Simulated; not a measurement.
# K4CuPb: from a guess to a relaxed structure, part 2 of 3

The task: take a trial cell of K4CuPb to zero force and stress.

DFT PBE, scalar-relativistic, plane waves, PAW.

## 3. Final relaxation

input.yaml reads:

```yaml
crystal:
  lattice:
    - [0.0, 4.68502507, 4.68502507]
    - [4.68502507, 0.0, 4.68502507]
    - [4.68502507, 4.68502507, 0.0]
  atoms:
    - { symbol: K, position: [0.62422433, 0.127327, 0.62422433] }
    - { symbol: K, position: [0.62422433, 0.62422433, 0.127327] }
    - { symbol: K, position: [0.62422433, 0.62422433, 0.62422433] }
    - { symbol: K, position: [0.127327, 0.62422433, 0.62422433] }
    - { symbol: Cu, position: [0.25, 0.25, 0.25] }
    - { symbol: Pb, position: [0.0, 0.0, 0.0] }
basis:
  ecutwfc: 420
kpoints:
  mp_grid: { grid: [8, 8, 8] }
hamiltonian:
  xc: pbe
scf:
  occupations: { method: gaussian, width: 0.1 }
output:
  forces: true
  stress: true
  eigenvalues: true
relax:
  adjacent_minimum: "off"
  f_tol: 0.01
  max_steps: 80
  cell: { stress_tol: 0.05 }
```

Started as:

```
$ dft run input.yaml --threads 1 --pin off --max-ram 2560MiB --backend cpu --events-out ev --progress --plain --runs-dir out
```

Log:

```text
Warning: RAYON_NUM_THREADS=1 ignored (pool sized by the plan → 1); use --threads N
Engine: dft, aarch64-unknown-linux-gnu
Pseudopotentials: kind: paw
Pseudopotential: K, paw, valence charge 9, recommended cutoff 420 eV (normal), K.paw
Pseudopotential: Cu, paw, valence charge 19, recommended cutoff 420 eV (normal), Cu.paw
Pseudopotential: Pb, paw, valence charge 14, recommended cutoff 420 eV (normal), Pb.paw
Functional definition: PBE
  parameter kappa = 0.804
  parameter beta = 0.06672455060314922
  exchange = pbe_x(kappa = kappa, mu = beta*pi^2/3)
  correlation = pbe_c(beta = beta)
Crystal: 6 atoms, lattice volume = 205.668 Å³
Basis set: ecut = 420 eV, 4015 PW (Γ), exchange–correlation on 90×90×90 points (8 copies of the dense FFT grid, shifted against one another)
Bands: 42, of which v1, the nominal top of the filled ones, is band 35 counted from 1 (34 counted from 0)
Symmetry: 24 space group operations
Space group: F-43m (ITA 216), of the structure as read, at distance tolerance 5.9e-5 Å
k-points: 29 of 512 (time reversal used)
Non-local potential: K, projectors of the file, l = 0: 3, l = 1: 2, l = 2: 2
Non-local potential: Cu, projectors of the file, l = 0: 3, l = 1: 2, l = 2: 3, l = 3: 1
Non-local potential: Pb, projectors of the file, l = 0: 2, l = 1: 2, l = 2: 2, l = 3: 2
PAW form: soft (Blöchl's): semilocal exchange-correlation on the pseudo side does not see the compensation charge
PAW one-centre angular grid: K, 110 points (default); XC on 64 Gauss nodes
PAW one-centre angular grid: Cu, 590 points (default); XC on 64 Gauss nodes
PAW one-centre angular grid: Pb, 590 points (default); XC on 64 Gauss nodes
Initial density: superposition of atomic densities (neutral atoms: chi_scale 0, normalization atom), corrected by the library's trained network
Initial wavefunctions: pseudopotential atomic-orbital guess
Functional: x = pbe(κ = 0.804, μ = 0.2195149727645171), c = pbe(β = 0.06672455060314922)
SCF iter   1: F=—  HF=-24679.490258 eV  |F-HF|=—  |Δ(HF+E_count)|=         —  Δρ=2.70e-3  dr2=4.11e-2  ethr=1.77e-3  ⟨swp⟩=9.4  Hψ=5656  notcnv=0
preconditioner: auto → Kerker (q_TF=auto, 2.274 Å⁻¹)  [metal: Δε(μ)=0.032 eV  Ē_g=12.915 eV  σ=0.100 eV  W_gap=0.18  n_scr=50 (ndim 8)  ℏωp=18.9 eV  f_vac=0.000  D(μ)=4.30/eV (n_scr^D=26)]
SCF iter   2: F=—  HF=-24679.490464 eV  |F-HF|=—  |Δ(HF+E_count)|=   2.05e-4  Δρ=2.88e-3  dr2=1.56e-2  ethr=5.95e-5  ⟨swp⟩=2.0  Hψ=1629  notcnv=0
SCF iter   3: F=—  HF=-24679.488370 eV  |F-HF|=—  |Δ(HF+E_count)|=   2.09e-3  Δρ=1.39e-3  dr2=1.13e-2  ethr=2.25e-5  ⟨swp⟩=3.0  Hψ=2218  notcnv=0
SCF iter   4: F=—  HF=-24679.486297 eV  |F-HF|=—  |Δ(HF+E_count)|=   2.07e-3  Δρ=4.34e-4  dr2=1.40e-3  ethr=1.64e-5  ⟨swp⟩=2.0  Hψ=1407  notcnv=0
SCF iter   5: F=—  HF=-24679.486093 eV  |F-HF|=—  |Δ(HF+E_count)|=   2.04e-4  Δρ=2.71e-4  dr2=1.87e-4  ethr=2.02e-6  ⟨swp⟩=2.0  Hψ=1411  notcnv=0
SCF iter   6: F=—  HF=-24679.486083 eV  |F-HF|=—  |Δ(HF+E_count)|=   1.02e-5  Δρ=9.39e-5  dr2=3.95e-5  ethr=2.71e-7  ⟨swp⟩=2.0  Hψ=1296  notcnv=0
SCF iter   7: F=—  HF=-24679.485962 eV  |F-HF|=—  |Δ(HF+E_count)|=   1.21e-4  Δρ=5.97e-5  dr2=6.90e-6  ethr=5.72e-8  ⟨swp⟩=2.0  Hψ=1408  notcnv=0
SCF iter   8: F=—  HF=-24679.485962 eV  |F-HF|=—  |Δ(HF+E_count)|=   4.34e-7  Δρ=1.61e-5  dr2=8.50e-7  ethr=9.99e-9  ⟨swp⟩=2.8  Hψ=2046  notcnv=0
SCF iter   9: F=—  HF=-24679.485962 eV  |F-HF|=—  |Δ(HF+E_count)|=   3.39e-8  Δρ=1.14e-5  dr2=3.75e-7  ethr=1.23e-9  ⟨swp⟩=1.1  Hψ=1156  notcnv=0
SCF iter  10: F=-24679.485962 eV  HF=-24679.485962 eV  |F-HF|=4.74e-9  |Δ(HF+E_count)|=   5.31e-8  Δρ=2.77e-6  dr2=1.33e-8  ethr=1.45e-10  ⟨swp⟩=9.0  Hψ=5875  notcnv=0
SCF 1 converged in 10 iterations: F = -24679.485962 eV  dr2 = 1.33e-8
relax step   1: F+E_penalty+E_count = -24679.48596169 eV  Δ(F+E_penalty+E_count) = +0.000e0 eV  max|allowed force component| = 3.797e-3 eV/Å  Δτ_max = 0.0000 Å  P = +1.905 GPa  Ω = 205.668 Å³  (10 SCF iters, dr2 threshold 1.00e-7 eV, accepted)
Crystal: 6 atoms, lattice volume = 216.537 Å³
Basis set: ecut = 420 eV, 4279 PW (Γ), exchange–correlation on 90×90×90 points (8 copies of the dense FFT grid, shifted against one another)
Initial density: handed on by an earlier stage of this run
Initial wavefunctions: those handed on with the density
iter 1 solved again at ethr=1.25e-4 eV; its pass at ethr=3.10e-3 eV (dr2=8.62e-2 eV) is discarded
SCF iter   1: F=—  HF=-24679.608754 eV  |F-HF|=—  |Δ(HF+E_count)|=         —  Δρ=6.13e-3  dr2=8.91e-2  ethr=1.25e-4  ⟨swp⟩=1.0  Hψ=5870  notcnv=0
preconditioner: auto → Kerker (q_TF=auto, 2.255 Å⁻¹)  [metal: Δε(μ)=0.016 eV  Ē_g=12.917 eV  σ=0.100 eV  W_gap=0.09  n_scr=50 (ndim 8)  ℏωp=18.4 eV  f_vac=0.000  D(μ)=4.47/eV (n_scr^D=26)]
SCF iter   2: F=—  HF=-24679.606207 eV  |F-HF|=—  |Δ(HF+E_count)|=   2.55e-3  Δρ=6.53e-3  dr2=4.69e-2  ethr=1.25e-4  ⟨swp⟩=2.0  Hψ=2411  notcnv=0
SCF iter   3: F=—  HF=-24679.594622 eV  |F-HF|=—  |Δ(HF+E_count)|=   1.16e-2  Δρ=1.00e-3  dr2=6.11e-3  ethr=6.80e-5  ⟨swp⟩=2.0  Hψ=2359  notcnv=0
SCF iter   4: F=—  HF=-24679.592946 eV  |F-HF|=—  |Δ(HF+E_count)|=   1.68e-3  Δρ=7.44e-4  dr2=6.42e-4  ethr=8.86e-6  ⟨swp⟩=2.0  Hψ=1439  notcnv=0
SCF iter   5: F=—  HF=-24679.593116 eV  |F-HF|=—  |Δ(HF+E_count)|=   1.71e-4  Δρ=5.82e-4  dr2=7.76e-4  ethr=9.30e-7  ⟨swp⟩=2.0  Hψ=1406  notcnv=0
SCF iter   6: F=—  HF=-24679.593045 eV  |F-HF|=—  |Δ(HF+E_count)|=   7.13e-5  Δρ=3.16e-4  dr2=2.26e-4  ethr=9.30e-7  ⟨swp⟩=1.9  Hψ=1182  notcnv=0
SCF iter   7: F=—  HF=-24679.592868 eV  |F-HF|=—  |Δ(HF+E_count)|=   1.78e-4  Δρ=4.19e-5  dr2=4.69e-6  ethr=3.28e-7  ⟨swp⟩=2.0  Hψ=1389  notcnv=0
SCF iter   8: F=-24679.592867 eV  HF=-24679.592867 eV  |F-HF|=9.27e-8  |Δ(HF+E_count)|=   1.99e-7  Δρ=7.01e-6  dr2=1.40e-7  ethr=8.70e-10  ⟨swp⟩=8.8  Hψ=5977  notcnv=0
SCF 2 converged in 8 iterations: F = -24679.592867 eV  dr2 = 1.40e-7
relax step   2: F+E_penalty+E_count = -24679.59286722 eV  Δ(F+E_penalty+E_count) = -1.069e-1 eV  max|allowed force component| = 1.130e-2 eV/Å  Δτ_max = 0.0002 Å  P = +1.293 GPa  Ω = 216.537 Å³  energy of the carried Pulay correction = -7.365e-4 eV  (8 SCF iters, dr2 threshold 6.00e-7 eV, accepted)
Crystal: 6 atoms, lattice volume = 244.450 Å³
Basis set: ecut = 420 eV, 4813 PW (Γ), exchange–correlation on 90×90×90 points (8 copies of the dense FFT grid, shifted against one another)
iter 1 solved again at ethr=7.05e-4 eV; its pass at ethr=3.10e-3 eV (dr2=4.87e-1 eV) is discarded
SCF iter   1: F=—  HF=-24679.798364 eV  |F-HF|=—  |Δ(HF+E_count)|=         —  Δρ=1.27e-2  dr2=4.92e-1  ethr=7.05e-4  ⟨swp⟩=1.0  Hψ=7244  notcnv=0
preconditioner: auto → Kerker (q_TF=auto, 2.210 Å⁻¹)  [metal: Δε(μ)=0.018 eV  Ē_g=12.891 eV  σ=0.100 eV  W_gap=0.10  n_scr=58 (ndim 8)  ℏωp=17.3 eV  f_vac=0.000  D(μ)=5.10/eV (n_scr^D=26)]
SCF iter   2: F=—  HF=-24679.759440 eV  |F-HF|=—  |Δ(HF+E_count)|=   3.89e-2  Δρ=1.26e-2  dr2=2.08e-1  ethr=7.05e-4  ⟨swp⟩=3.0  Hψ=2568  notcnv=0
SCF iter   3: F=—  HF=-24679.711540 eV  |F-HF|=—  |Δ(HF+E_count)|=   4.79e-2  Δρ=2.85e-3  dr2=5.51e-2  ethr=3.02e-4  ⟨swp⟩=2.0  Hψ=2578  notcnv=0  defer=31
SCF iter   4: F=—  HF=-24679.699207 eV  |F-HF|=—  |Δ(HF+E_count)|=   1.23e-2  Δρ=1.69e-3  dr2=4.05e-3  ethr=7.99e-5  ⟨swp⟩=2.0  Hψ=1412  notcnv=0  defer=31
SCF iter   5: F=—  HF=-24679.699701 eV  |F-HF|=—  |Δ(HF+E_count)|=   4.93e-4  Δρ=3.77e-4  dr2=7.94e-4  ethr=5.87e-6  ⟨swp⟩=2.0  Hψ=1447  notcnv=0  defer=31
SCF iter   6: F=—  HF=-24679.699673 eV  |F-HF|=—  |Δ(HF+E_count)|=   2.74e-5  Δρ=5.69e-4  dr2=8.53e-4  ethr=1.15e-6  ⟨swp⟩=2.0  Hψ=1358  notcnv=0  defer=31
SCF iter   7: F=—  HF=-24679.699579 eV  |F-HF|=—  |Δ(HF+E_count)|=   9.44e-5  Δρ=1.15e-4  dr2=3.67e-5  ethr=1.15e-6  ⟨swp⟩=2.0  Hψ=1398  notcnv=0  defer=31
SCF iter   8: F=—  HF=-24679.699447 eV  |F-HF|=—  |Δ(HF+E_count)|=   1.32e-4  Δρ=3.32e-5  dr2=2.95e-6  ethr=5.32e-8  ⟨swp⟩=1.6  Hψ=1390  notcnv=0  defer=43
SCF iter   9: F=-24679.699447 eV  HF=-24679.699447 eV  |F-HF|=1.07e-7  |Δ(HF+E_count)|=   5.33e-8  Δρ=8.93e-6  dr2=2.17e-7  ethr=8.70e-10  ⟨swp⟩=11.4  Hψ=5941  notcnv=0
SCF 3 converged in 9 iterations: F = -24679.699447 eV  dr2 = 2.17e-7
relax step   3: F+E_penalty+E_count = -24679.69944678 eV  Δ(F+E_penalty+E_count) = -1.066e-1 eV  max|allowed force component| = 1.201e-1 eV/Å  Δτ_max = 0.0449 Å  P = +0.247 GPa  Ω = 244.450 Å³  energy of the carried Pulay correction = -2.466e-3 eV  (9 SCF iters, dr2 threshold 6.00e-7 eV, accepted)
[... 13 lines left out ...]
relax step   4: F+E_penalty+E_count = -24679.68702918 eV  Δ(F+E_penalty+E_count) = +1.242e-2 eV  max|allowed force component| = 1.561e-1 eV/Å  Δτ_max = 0.0827 Å  P = -0.209 GPa  Ω = 259.072 Å³  energy of the carried Pulay correction = -3.289e-3 eV  (8 SCF iters, dr2 threshold 6.00e-7 eV, rejected (line search))
[... 17 lines left out ...]
relax step   5: F+E_penalty+E_count = -24679.71960268 eV  Δ(F+E_penalty+E_count) = -2.016e-2 eV  max|allowed force component| = 1.236e-2 eV/Å  Δτ_max = 0.0316 Å  P = +0.065 GPa  Ω = 249.787 Å³  energy of the carried Pulay correction = -2.772e-3 eV  (12 SCF iters, accepted)
[... 14 lines left out ...]
relax step   6: F+E_penalty+E_count = -24679.72009625 eV  Δ(F+E_penalty+E_count) = -4.936e-4 eV  max|allowed force component| = 3.123e-4 eV/Å  Δτ_max = 0.0035 Å  P = +0.005 GPa  Ω = 251.850 Å³  energy of the carried Pulay correction = -2.889e-3 eV  (9 SCF iters, dr2 threshold 1.07e-8 eV, accepted)
Basis set: ecut = 420 eV, 4957 PW (Γ), exchange–correlation on 96×96×96 points (8 copies of the dense FFT grid, shifted against one another)
Initial wavefunctions: pseudopotential atomic-orbital guess (no wavefunctions were taken with the density)
iter 1 solved again at ethr=3.46e-6 eV; its pass at ethr=3.10e-3 eV (dr2=2.39e-3 eV) is discarded
SCF iter   1: F=—  HF=-24679.681922 eV  |F-HF|=—  |Δ(HF+E_count)|=         —  Δρ=8.97e-4  dr2=1.88e-4  ethr=3.46e-6  ⟨swp⟩=2.9  Hψ=8309  notcnv=0
preconditioner: auto → Kerker (q_TF=auto, 2.199 Å⁻¹)  [metal: Δε(μ)=0.025 eV  Ē_g=12.687 eV  σ=0.100 eV  W_gap=0.14  n_scr=58 (ndim 8)  ℏωp=17.0 eV  f_vac=0.000  D(μ)=5.00/eV (n_scr^D=26)]
SCF iter   2: F=—  HF=-24679.713983 eV  |F-HF|=—  |Δ(HF+E_count)|=   3.21e-2  Δρ=7.53e-4  dr2=5.77e-4  ethr=2.73e-7  ⟨swp⟩=2.1  Hψ=2245  notcnv=0
SCF iter   3: F=—  HF=-24679.719011 eV  |F-HF|=—  |Δ(HF+E_count)|=   5.03e-3  Δρ=3.23e-4  dr2=1.15e-5  ethr=2.73e-7  ⟨swp⟩=2.0  Hψ=2229  notcnv=0
SCF iter   4: F=—  HF=-24679.723923 eV  |F-HF|=—  |Δ(HF+E_count)|=   4.91e-3  Δρ=8.79e-5  dr2=6.99e-6  ethr=1.67e-8  ⟨swp⟩=2.0  Hψ=2242  notcnv=0
SCF iter   5: F=—  HF=-24679.724204 eV  |F-HF|=—  |Δ(HF+E_count)|=   2.81e-4  Δρ=3.17e-5  dr2=2.01e-6  ethr=1.01e-8  ⟨swp⟩=2.0  Hψ=1364  notcnv=0
SCF iter   6: F=—  HF=-24679.724099 eV  |F-HF|=—  |Δ(HF+E_count)|=   1.06e-4  Δρ=1.12e-5  dr2=5.19e-7  ethr=2.92e-9  ⟨swp⟩=2.0  Hψ=1475  notcnv=0
SCF iter   7: F=—  HF=-24679.724100 eV  |F-HF|=—  |Δ(HF+E_count)|=   1.35e-6  Δρ=5.98e-6  dr2=1.49e-7  ethr=7.52e-10  ⟨swp⟩=1.2  Hψ=1235  notcnv=0
SCF iter   8: F=—  HF=-24679.724100 eV  |F-HF|=—  |Δ(HF+E_count)|=  9.42e-10  Δρ=1.36e-6  dr2=5.99e-9  ethr=2.16e-10  ⟨swp⟩=2.0  Hψ=1503  notcnv=0
SCF iter   9: F=—  HF=-24679.724100 eV  |F-HF|=—  |Δ(HF+E_count)|=  4.73e-11  Δρ=9.67e-7  dr2=3.38e-9  ethr=8.68e-12  ⟨swp⟩=3.0  Hψ=1928  notcnv=0
SCF iter  10: F=—  HF=-24679.724100 eV  |F-HF|=—  |Δ(HF+E_count)|=  3.27e-10  Δρ=1.77e-7  dr2=1.05e-10  ethr=4.89e-12  ⟨swp⟩=2.0  Hψ=1475  notcnv=0
SCF iter  11: F=-24679.724100 eV  HF=-24679.724100 eV  |F-HF|=3.64e-12  |Δ(HF+E_count)|=  1.09e-11  Δρ=4.13e-8  dr2=5.26e-12  ethr=1.00e-12  ⟨swp⟩=5.4  Hψ=3908  notcnv=0
SCF 7 converged in 11 iterations: F = -24679.724100 eV  dr2 = 5.26e-12
relax step   7: F+E_penalty+E_count = -24679.72409997 eV  Δ(F+E_penalty+E_count) = -4.004e-3 eV  max|allowed force component| = 2.968e-4 eV/Å  Δτ_max = 0.0000 Å  P = +0.037 GPa  Ω = 251.850 Å³  stress off target by 3.69e-2 GPa  SCF on the basis re-selected at this cell (its energy is not comparable with the rows above)  (11 SCF iters)
basis re-selected at this cell: Δ(F+E_penalty+E_count) = -4.004e-3 eV, ΔP = +0.032 GPa vs the last step (what re-selecting the basis moved, of the pressure what is left beyond the Pulay correction that the steps carried, after the strain that the cell walked since its last selection, with what the two solves' SCF thresholds leave and, on support functions, any second-order correction that the steps lacked; it is no measure of the basis error at this ecutwfc). The dense FFT grid was sized anew with the basis: this SCF ran on 48×48×48 points, the steps before it on 45×45×45, so part of this shift can come from that change (see relax.cell in the input reference). This SCF's stress stands 3.69e-2 GPa from its target on what of the cell is left free (relax.cell.stress_tol is 5.00e-2 GPa) and its largest allowed force component is 2.97e-4 eV/Å (relax.f_tol is 1.00e-2 eV/Å): within both
SCF converged after 11 iterations
Free energy (F): -24679.724100 eV
Harris-Foulkes:  -24679.724100 eV  (|F-HF|=3.64e-12)
Internal energy: -24679.699172 eV  (E = F + TS)
E sigma→0 (E₀):  -24679.711636 eV
Entropy (-TS):   -0.024928 eV (-4.155 meV/atom)
Fermi energy:    4.468240 eV
--- Per-component energies (eV) ---
  E_band       = -1160.534647
  E_kinetic    = 1600.307217
  E_local      = -10248.779997  (includes V_loc(G=0)·N_el)
  E_nonlocal   = 804.164948
  E_hartree    = 4253.541204
  E_xc         = -842.648483
  E_vxc        = -896.481523  (∫ρ·V_xc dr)
  E_paw        = -15209.260426  (= ΣΔE_a)
  E_vpaw       = -926.828147  (= ΣTr[D̂ρ^β])
  E_aug_tail   = 0.000358  (compensation charges beyond the density's cutoff)
  E_ewald      = -5037.023994
  E_smearing   = -0.024928  (= −TS)
  E_closure    = -0.000000  (closes the sum)
  Σ components = -24679.724100   (vs F -24679.724100, Δ=0.00e0)
--- Forces (eV/Å), atoms counted from 1 ---
  atom   1  K     -0.00029679     0.00029679    -0.00029679
  atom   2  K     -0.00029679    -0.00029679     0.00029679
  atom   3  K      0.00029679     0.00029679     0.00029679
  atom   4  K      0.00029679    -0.00029679    -0.00029679
  atom   5  Cu    -0.00000000    -0.00000000    -0.00000000
  atom   6  Pb     0.00000000     0.00000000     0.00000000
  max |Σ_I F_I| component: 4.47e-17 eV/Å
--- Stress (GPa, compression-positive) ---
        0.036915       0.000000      -0.000000
        0.000000       0.036915       0.000000
       -0.000000       0.000000       0.036915
  P = ⅓ Tr σ = 0.0369 GPa (0.369 kbar)
--- Band table (eV; the first three rows and the last of 29) ---
  k-point 0: bands = ["-106.6676", "-64.0757", "-64.0757", "-64.0757", "-27.7969", "-27.7076", "-27.7076", "-27.7076", "-11.9807", "-11.9807", "-11.9736", "-11.9736", "-11.9736", "-11.8964", "-11.4273", "-11.4273", "-11.4273", "-11.2501", "-11.2501", "-11.0506", "-11.0506", "-11.0506", "-11.0037", "-11.0037", "-11.0037", "-3.2348", "2.4015", "3.0479", "3.0479", "3.0479", "3.0898", "3.0898", "4.2485", "4.2485", "4.2485", "4.4035", "6.1346", "6.1346", "6.1346", "6.3389", "6.3389", "6.3389"]
  k-point 1: bands = ["-106.6676", "-64.0757", "-64.0757", "-64.0757", "-27.7944", "-27.7101", "-27.7076", "-27.7076", "-11.9805", "-11.9805", "-11.9736", "-11.9735", "-11.9735", "-11.8789", "-11.4266", "-11.4199", "-11.4199", "-11.2468", "-11.2468", "-11.0727", "-11.0543", "-11.0543", "-11.0119", "-11.0119", "-11.0037", "-3.2266", "2.3605", "3.0505", "3.0505", "3.0641", "3.0885", "3.0885", "4.2253", "4.2414", "4.2414", "4.4616", "5.9286", "6.0553", "6.0553", "6.4996", "6.4996", "6.6347"]
  k-point 2: bands = ["-106.6676", "-64.0757", "-64.0757", "-64.0757", "-27.7877", "-27.7171", "-27.7076", "-27.7076", "-11.9801", "-11.9801", "-11.9734", "-11.9733", "-11.9733", "-11.8328", "-11.4237", "-11.4015", "-11.4015", "-11.2347", "-11.2347", "-11.1312", "-11.0735", "-11.0735", "-11.0260", "-11.0260", "-11.0037", "-3.2069", "2.2973", "3.0551", "3.0551", "3.0852", "3.0868", "3.0868", "3.9690", "4.2274", "4.2274", "4.7747", "5.9658", "5.9658", "5.9870", "6.7539", "6.8058", "6.8058"]
  k-point 28: bands = ["-106.6676", "-64.0757", "-64.0757", "-64.0757", "-27.7537", "-27.7514", "-27.7076", "-27.7076", "-11.9794", "-11.9786", "-11.9731", "-11.9730", "-11.9728", "-11.6019", "-11.5898", "-11.3123", "-11.3109", "-11.2292", "-11.2229", "-11.1769", "-11.1746", "-11.0798", "-11.0786", "-11.0615", "-11.0609", "-3.1637", "2.5011", "2.9895", "3.0706", "3.0868", "3.0871", "3.0955", "3.4259", "3.4983", "4.8978", "5.2175", "5.6735", "5.8118", "6.8809", "7.0192", "7.4524", "7.6648"]
--- Relaxed structure (6 steps of the walk, 5 accepted, 1 SCFs on fresh bases) ---
  F+E_penalty+E_count = -24679.72409997 eV   max|allowed force component| = 2.968e-4 eV/Å   (the final SCF, on the basis selected at the relaxed cell)
  cell:  # Å, volume = 251.8496 Å³
    - [7.135002060846511e-34, 5.012300205457689, 5.012300205457689]
    - [5.012300205457689, 4.254709106517241e-33, 5.012300205457689]
    - [5.012300205457689, 5.012300205457689, 8.738636896421229e-33]
  atoms:
    - { symbol: K, position: [0.6248390065130367, 0.12548298046088957, 0.6248390065130367] }
    - { symbol: K, position: [0.6248390065130367, 0.6248390065130367, 0.12548298046088957] }
    - { symbol: K, position: [0.6248390065130367, 0.6248390065130367, 0.6248390065130367] }
    - { symbol: K, position: [0.12548298046088957, 0.6248390065130367, 0.6248390065130367] }
    - { symbol: Cu, position: [0.24999999999999997, 0.24999999999999997, 0.24999999999999997] }
    - { symbol: Pb, position: [-1.3103869306851243e-17, -1.2599087378601282e-17, -1.2614515288538244e-17] }
```

Run time: 3.5 min. Hardware: 1 thread of Arm Neoverse V1, shared host; peak memory 0.61 GiB.

The steps of the relaxation:

| step | energy from step 1 (eV/cell) | largest force component (eV/Å) | pressure (GPa) | volume (Å³) |
| --- | --- | --- | --- | --- |
| 1 | 0.0000 | 0.0038 | 1.90 | 205.67 |
| 2 | -0.1069 | 0.0113 | 1.29 | 216.54 |
| 3 | -0.2135 | 0.1201 | 0.25 | 244.45 |
| 4 | -0.2011 | 0.1561 | -0.21 | 259.07 |
| 5 | -0.2336 | 0.0124 | 0.07 | 249.79 |
| 6 | -0.2341 | 0.0003 | 0.01 | 251.85 |
| 7 | -0.2381 | 0.0003 | 0.04 | 251.85 |

Step 1 is the start. Step 7 repeats the geometry before it on a plane-wave basis chosen anew for that cell, so its energy need not be comparable with the rows above. Step 4 was tried and not accepted.

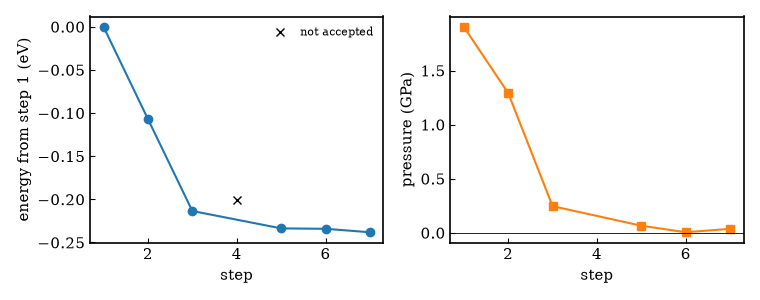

Energy and pressure along the relaxation.

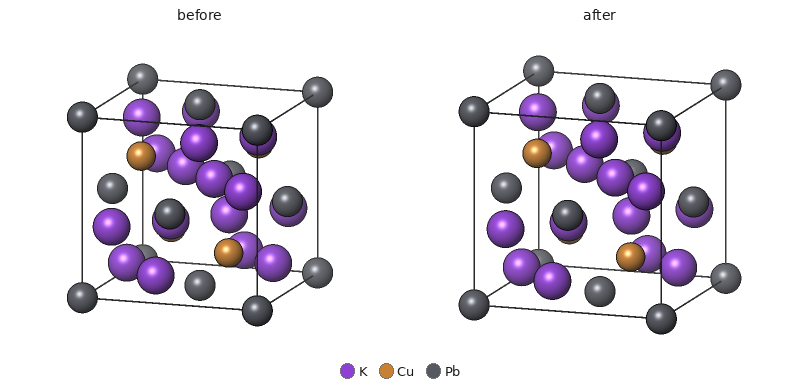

The structure before (left) and after (right) the relaxation, drawn at the same scale.

Lengths and angles in the start's conventional setting:

|  | before | after | change |
| --- | --- | --- | --- |
| a (Å) | 9.370 | 10.025 | +7.0 % |
| b (Å) | 9.370 | 10.025 | +7.0 % |
| c (Å) | 9.370 | 10.025 | +7.0 % |
| volume (Å³/atom) | 34.28 | 41.97 | +22.5 % |
| shortest distance (Å) | 3.292 | 3.540 | +7.5 % |
| space group (0.01 Å) | F-43m | F-43m | same |

Forces and stress were held to the start's 24 operations: a distortion of lower symmetry was not tested.

[end of part 2 of 3]
